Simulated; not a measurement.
## Run report: C, single-point calculation

- system: C (Fd-3m, 2 atoms in the cell)
- method: DFT, PBE, PAW, plane waves, scalar-relativistic, no spin polarisation

The structure derives from an entry of the Crystallography Open Database. It belongs to a series of runs on one base structure; here: iteration limit 15.

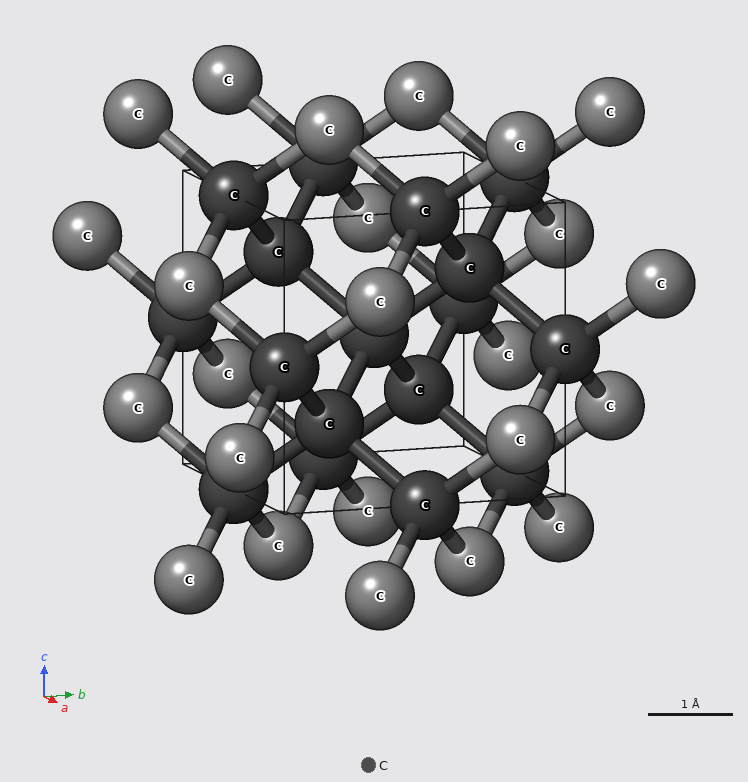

*The input geometry (ball-and-stick view of the cell 4 times as large as that of the calculation, set on its symmetry axes, seen slightly off an axis; neighbours outside the cell are drawn fainter).*

### The input
```yaml
crystal:
  lattice:
    - [0.0, 1.78339, 1.78339]
    - [1.78339, 0.0, 1.78339]
    - [1.78339, 1.78339, 0.0]
  atoms:
    - { symbol: C, position: [0.5, 0.5, 0.5] }
    - { symbol: C, position: [0.75, 0.75, 0.75] }
hamiltonian:
  xc: pbe
  pseudopotentials: { kind: paw }
basis:
  ecutwfc: 420
kpoints:
  mp_grid: { grid: [14, 14, 14] }
scf:
  occupations: { method: fermi_dirac, width: 0.1 }
  lower_state_search: "off"
  max_iter: 15
output:
  forces: true
  stress: true
```

Launch command:
```bash
dft run input.yaml --threads 2 --pin off --max-ram 5120MiB --backend cpu --events-out ev --progress --plain --runs-dir out
```

### Log
```
Engine: dft, x86_64-unknown-linux-gnu
Pseudopotentials: kind: paw
Pseudopotential: C, paw, valence charge 4, recommended cutoff 420 eV (normal), C.paw
Functional definition: PBE
  parameter kappa = 0.804
  parameter beta = 0.06672455060314922
  exchange = pbe_x(kappa = kappa, mu = beta*pi^2/3)
  correlation = pbe_c(beta = beta)
Crystal: 2 atoms, lattice volume = 11.344 Å³
Basis set: ecut = 420 eV, 229 PW (Γ), exchange–correlation on 36×36×36 points (8 copies of the dense FFT grid, shifted against one another)
Bands: 8, of which v1, the nominal top of the filled ones, is band 4 counted from 1 (3 counted from 0)
Symmetry: 48 space group operations
Space group: Fd-3m (ITA 227), of the structure as read, at distance tolerance 2.2e-5 Å
k-points: 104 of 2744
Non-local potential: C, projectors of the file, l = 0: 2, l = 1: 2, l = 2: 1
PAW form: soft (Blöchl's): semilocal exchange-correlation on the pseudo side does not see the compensation charge
PAW one-centre angular grid: C, 110 points (default); XC on 64 Gauss nodes
Initial density: superposition of atomic densities (neutral atoms: chi_scale 0, normalization atom), corrected by the library's trained network
Initial wavefunctions: pseudopotential atomic-orbital guess
Functional: x = pbe(κ = 0.804, μ = 0.2195149727645171), c = pbe(β = 0.06672455060314922)
SCF iter   1: F=—  HF=-501.615303 eV  |F-HF|=—  |Δ(HF+E_count)|=         —  Δρ=1.76e-3  dr2=9.07e-5  ethr=1.77e-3  ⟨swp⟩=4.6  Hψ=5355  notcnv=0
preconditioner: auto → none  [insulator: Δε(μ)=4.145 eV  Ē_g=19.631 eV  σ=0.100 eV  W_gap=1.00  n_scr=0 (ndim 8)  ℏωp=31.2 eV  f_vac=0.000  D(μ)=0.00/eV (n_scr^D=0)  ε∞_Penn≈3.5]
SCF iter   2: F=—  HF=-501.615413 eV  |F-HF|=—  |Δ(HF+E_count)|=   1.10e-4  Δρ=9.06e-4  dr2=2.53e-5  ethr=1.13e-6  ⟨swp⟩=2.0  Hψ=2040  notcnv=0
SCF iter   3: F=—  HF=-501.615466 eV  |F-HF|=—  |Δ(HF+E_count)|=   5.23e-5  Δρ=1.42e-4  dr2=1.49e-6  ethr=3.17e-7  ⟨swp⟩=2.1  Hψ=1232  notcnv=0
SCF iter   4: F=—  HF=-501.615465 eV  |F-HF|=—  |Δ(HF+E_count)|=   4.90e-7  Δρ=6.42e-5  dr2=2.70e-7  ethr=1.86e-8  ⟨swp⟩=1.1  Hψ=860  notcnv=0
iter 5 did not close the SCF: its close was put off for the readings that it lacked (scf_convergence_deferred on its scf_iter line)
SCF iter   5: F=-501.615465 eV  HF=-501.615465 eV  |F-HF|=1.54e-10  |Δ(HF+E_count)|=   3.99e-8  Δρ=4.99e-6  dr2=1.22e-9  ethr=3.37e-9  ⟨swp⟩=2.5  Hψ=1238  notcnv=0
SCF iter   6: F=-501.615465 eV  HF=-501.615465 eV  |F-HF|=7.28e-12  |Δ(HF+E_count)|=  3.64e-12  Δρ=5.98e-7  dr2=1.28e-11  ethr=1.53e-11  ⟨swp⟩=1.3  Hψ=2505  notcnv=0
SCF 1 converged in 6 iterations: F = -501.615465 eV  dr2 = 1.28e-11
  greatest PAW one-centre occupation: 0.644 electrons in one spin orbital (limit 2), on the C atom at site 1 (counted from 0), in its partial waves of l = 0
SCF converged after 6 iterations
Free energy (F): -501.615465 eV
Harris-Foulkes:  -501.615465 eV  (|F-HF|=7.28e-12)
Internal energy: -501.615465 eV  (E = F + TS)
E sigma→0 (E₀):  -501.615465 eV
Fermi energy:    15.356070 eV
--- Per-component energies (eV) ---
  E_band       = 34.703294
  E_kinetic    = 184.533759
  E_local      = -122.402092  (includes V_loc(G=0)·N_el)
  E_nonlocal   = 53.315544
  E_hartree    = 26.768865
  E_xc         = -97.430938
  E_vxc        = -120.956502  (∫ρ·V_xc dr)
  E_paw        = -198.443160  (= ΣΔE_a)
  E_vpaw       = -13.325143  (= ΣTr[D̂ρ^β])
  E_aug_tail   = 0.000018  (compensation charges beyond the density's cutoff)
  E_ewald      = -347.957461
  E_smearing   = -0.000000  (= −TS)
  E_closure    = 0.000000  (closes the sum)
  Σ components = -501.615465   (vs F -501.615465, Δ=0.00e0)
--- Forces (eV/Å), atoms counted from 1 ---
  atom   1  C      0.00000000     0.00000000    -0.00000000
  atom   2  C     -0.00000000     0.00000000     0.00000000
  max |Σ_I F_I| component: 5.09e-17 eV/Å
--- Stress (GPa, compression-positive) ---
        1.760550      -0.000000      -0.000000
        0.000000       1.760550      -0.000000
        0.000000      -0.000000       1.760550
  P = ⅓ Tr σ = 1.7606 GPa (17.606 kbar)
```

### Key numbers

| quantity | value |
| --- | --- |
| outcome | converged |
| space group (tolerance 0.01 Å) | Fd-3m (227) |
| electrons treated | 8 |
| free energy | −501.6155 eV |
| Fermi energy | 15.356 eV |
| pressure | 1.76 GPa |
| largest force (length of the vector) | under 0.001 eV/Å |
| hardware | 2 threads of Intel Xeon (Granite Rapids), 32 GiB of memory available, shared host |
| peak memory | 0.31 GiB |

Cost: the run behind this (2 atoms in its input) needed 0.32 s of wall time on 2 threads of Intel Xeon 6975P-C (Granite Rapids). The machine was shared, so the time is rough. The program was a development build.
